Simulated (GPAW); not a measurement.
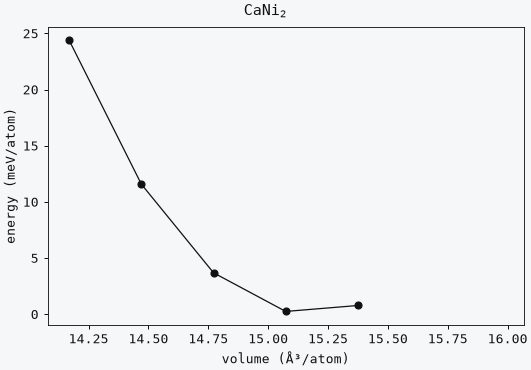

The figure shows the energy against volume for CaNi₂, space group Fd-3m (No. 227).

Starting cell:
```yaml
crystal:
  lattice:
    - [0.00000, 3.56266, 3.56266]
    - [3.56266, 0.00000, 3.56266]
    - [3.56266, 3.56266, 0.00000]
  atoms:
    - { symbol: Ni, position: [0.62500, 0.62500, 0.12500] }
    - { symbol: Ni, position: [0.62500, 0.12500, 0.62500] }
    - { symbol: Ni, position: [0.62500, 0.62500, 0.62500] }
    - { symbol: Ni, position: [0.12500, 0.62500, 0.62500] }
    - { symbol: Ca, position: [0.25000, 0.25000, 0.25000] }
    - { symbol: Ca, position: [0.00000, 0.00000, 0.00000] }
```

Method: PAW DFT in plane waves, on a grid or in atomic orbitals, collinear spins; energies at scaled volumes of the given cell, shape and fractions fixed, counted from the fit's minimum, third-order Birch-Murnaghan fit (GPAW 26.7.0). Level: C09-vdW, collinear spin.

| setting | value |
| --- | --- |
| k mesh | 4×4×4 |
| occupations | Fermi–Dirac |
| smearing width | 0.05 eV |
| potentials | GPAW PAW data sets (gpaw data 1.2.1) |
| wave cutoff | 600 eV |
| program settings | basis pw |

The points at volume 15.68 Å³/atom and 15.98 Å³/atom are left out of the plot. What values does the calculation give there?

| volume (Å³/atom) | energy (meV/atom) |
| --- | --- |
| 15.68 | 4.91 |
| 15.98 | 12.26 |

Note: coarse k mesh.

Timing: the C09-vdW equation of state behind this (6 atoms in its input) took 9.2 min of wall time on one thread of Intel Xeon Platinum 8488C (Sapphire Rapids). The host was shared, so the time is rough.
